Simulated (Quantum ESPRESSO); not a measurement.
Consider BeS (F-43m).

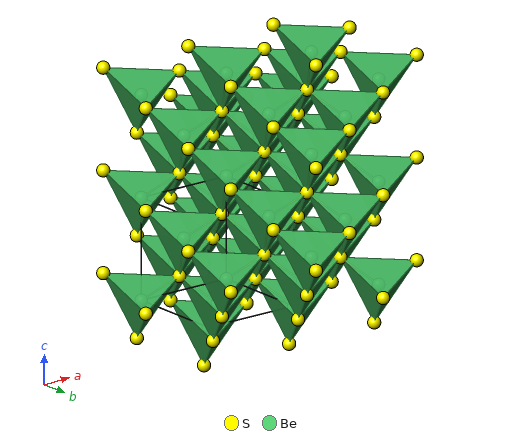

The structure (sulfur yellow, beryllium green). 2×1×2 conventional cells are drawn. Some periodic images of atoms are drawn too.

```
CELL_PARAMETERS angstrom
0.00000 2.42500 2.42500
2.42500 0.00000 2.42500
2.42500 2.42500 0.00000
ATOMIC_POSITIONS crystal
S 0.75000 0.75000 0.75000
Be 0.00000 0.00000 0.00000
```

Absorber: atom 1, with 4 Be at 2.10 Å (tetrahedral, site symmetry -43m). Method: Quantum ESPRESSO XSpectra, PBEsol, full core hole (charged cell), 12-atom cell with 5.9 Å between holes, 5×4×5 k points, dipole transitions, Lorentzian half width 0.3 eV up to 4 eV, rising linearly to 2.5 eV at 25 eV (counted from xe0, 1.5 eV below the zero used here).

The database entry behind the starting cell differs from later determinations by our own check (0.1 to 0.3 % short, probably kX units), so it need not match the best structure at ambient conditions.

Question: Where do the maxima of the S K edge fall?

Main maxima up to 24 eV above the zero (height): 3.6 eV (1.82) and 13.6 eV (0.99). A K edge sees empty p states on the absorber. The total-energy difference plus the lowest empty eigenvalue puts the zero at 2480.71 eV. One term is added: -16.94 eV, since the hole is spin-paired here and a spin-polarised one costs that much less in the free atom (computed apart). The photon energy is then 2463.77 eV. The functional and the charged cell's background leave an error in such absolute values: in the free atom PBEsol prices this hole 4.4 eV below PBE (computed apart), and PBE is itself good to a few eV.

The S K spectrum (energy from the lowest empty level; intensity scaled to a mean of 1 over the first 20 eV; the points at xe0, where the cut of filled states can leave a spike, are interpolated):

```
E (eV)  intensity
  -2.0       0.03
  -0.5       0.06
   1.0       0.27
   2.5       1.37
   4.0       1.79
   5.5       1.49
   7.0       1.24
   8.5       1.07
  10.0       1.01
  11.5       0.94
  13.0       0.97
  14.5       0.95
  16.0       0.82
  17.5       0.75
  19.0       0.69
  20.5       0.65
  22.0       0.65
  23.5       0.66
  25.0       0.68
  26.5       0.69
  28.0       0.69
  29.5       0.73
  31.0       0.78
```

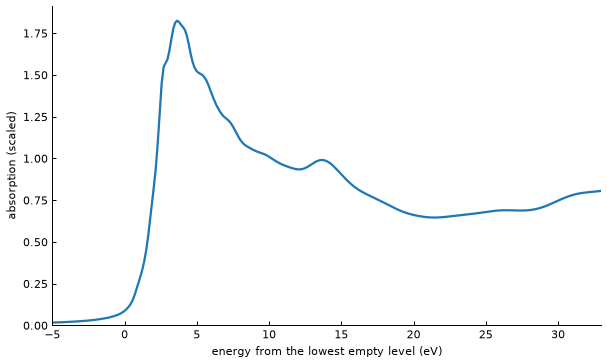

The S K edge.

The holes are only 5.9 Å apart, so the shape is probably not converged with cell size; no larger cell was run here. The structure is a published determination, not relaxed.

Run times and hardware (PBEsol, BeS, cutoff 44 Ry), on shared hosts:

| program | run | atoms | k-mesh | core hole | hardware | wall time |
| --- | --- | --- | --- | --- | --- | --- |
| Quantum ESPRESSO's pw.x | SCF | 2 | 9×9×9 | – | 4 MPI ranks of Intel Xeon 6975P-C (Granite Rapids) | 2.7 s |
| Quantum ESPRESSO's pw.x | SCF | 12 | 4×3×4 | FCH | 4 MPI ranks of Intel Xeon 6975P-C (Granite Rapids) | 23 s |
| Quantum ESPRESSO's xspectra.x | a stored spectrum broadened anew | 12 | 5×4×5 | FCH | 1 thread of Intel Xeon 6975P-C (Granite Rapids) | 4.4 s |

Each time is that of one step. Some steps read the files of earlier runs, which need not all be listed here.

[Banner, clock and machine lines of the logs are left out without a mark of their own.]

[Logs are printed without paths, hosts, clocks, repeated set-up lines and the standing remarks that a program may print on its own settings, such as how far it seeks lower states.]

[Hosts, paths, dates, database ids (printed as entryN), source tags and the programs' standing remarks are cut or masked in the printed files.]

[Lists of maxima count a maximum above −3 eV only where it reaches 4 % of the highest in the window and stands out from its surroundings by 2 % of it (1.5 % where it reaches 55 %); shoulders and weaker maxima are passed over, and of the rest the first, up to two pre-edge ones and the few strongest are named.]

[This study's Quantum ESPRESSO runs used version 7.5.]
